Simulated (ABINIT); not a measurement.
AgCl (Fm-3m), treated twice.

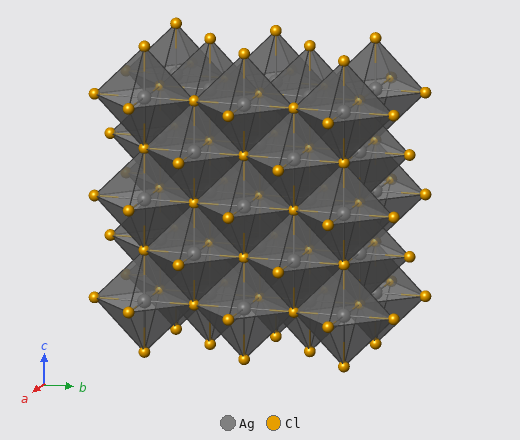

The structure (silver grey, chlorine orange). 1×2×2 conventional cells are drawn. Some periodic images of atoms are drawn too.

```
Ag Cl
1.0
     0.00000    2.79850    2.79850
     2.79850    0.00000    2.79850
     2.79850    2.79850    0.00000
Ag Cl
1 1
Cartesian
  0.0000 0.0000 0.0000
  2.7985 2.7985 2.7985
```

 The runs that relaxed it are not among those shown.

The first (ABINIT, G0W0 on PBE, norm-conserving files, 4×4×4 mesh, 127 bands, screening to 163.3 eV, Godby-Needs plasmon pole) moved the gap on the mesh from 0.92 eV to 2.16 eV.

**Question.** What gap does the second give (ABINIT, evGW0 on PBE, norm-conserving files, 4×4×4 mesh, 127 bands, screening to 163.3 eV, Godby-Needs plasmon pole, carried to self-consistency)?

2.38 eV, that is +0.22 eV from the first. Updating the levels in G widens the gap a little.

The 4×4×4 mesh is coarse for this cell, which bears on the long-range parts of exchange and screening.

A d shell, filled or nearly so, lies near the gap. One-shot GW converges very slowly in bands there, not always from below, and on a semilocal start the gap tends to come out low; starts rich in exact exchange can overshoot instead.

Wall times in the study that this comes from, which may hold more runs than are used here (ABINIT, PBE, AgCl, 2 atoms, cutoff 37 Ha), all on 4 MPI ranks of Arm Neoverse V1, shared host:

| run | k-mesh | bands | screening cutoff | frequencies | runs | wall time |
| --- | --- | --- | --- | --- | --- | --- |
| SCF | 6×6×6 | – | – | – | 1 | 13 s |
| states at fixed density | 4×4×4 | 135 | – | – | 1 | 56 s |
| screening | 4×4×4 | 127 | 6 Ha | plasmon pole | 1 | 37 s |
| G0W0 self-energy | 4×4×4 | 127 | 6 Ha | plasmon pole | 1 | 9.6 s |
| evGW0 self-energy, one cycle | 4×4×4 | 127 | 6 Ha | plasmon pole | 3 | 2.6 min each |

Each time is that of one step. Some steps read the files of earlier runs, which need not all be listed here.

[Paths, hosts, dates, memory and timing lines, banners, echoed tables and standing remarks are left out of the program output.]

[Logs are printed without paths, hosts, clocks, repeated set-up lines and the standing remarks that a program may print on its own settings, such as how far it seeks lower states.]

[Runs of the session that timed out or met a known fault of the program may be left out.]

[Hosts, paths, dates, database ids (printed as entryN), source tags and the programs' standing remarks are cut or masked in the printed files.]

[G0W0 gaps are taken among the corrected bands and points alone; a level outside them can change the order at an edge.]

[Where the unnamed code stands beside ABINIT at settings called matched, ABINIT's density can come from a denser mesh and the files from another edition; pairs whose starting gaps differed by over 0.03 eV were left out, so agreement reads better than it is.]
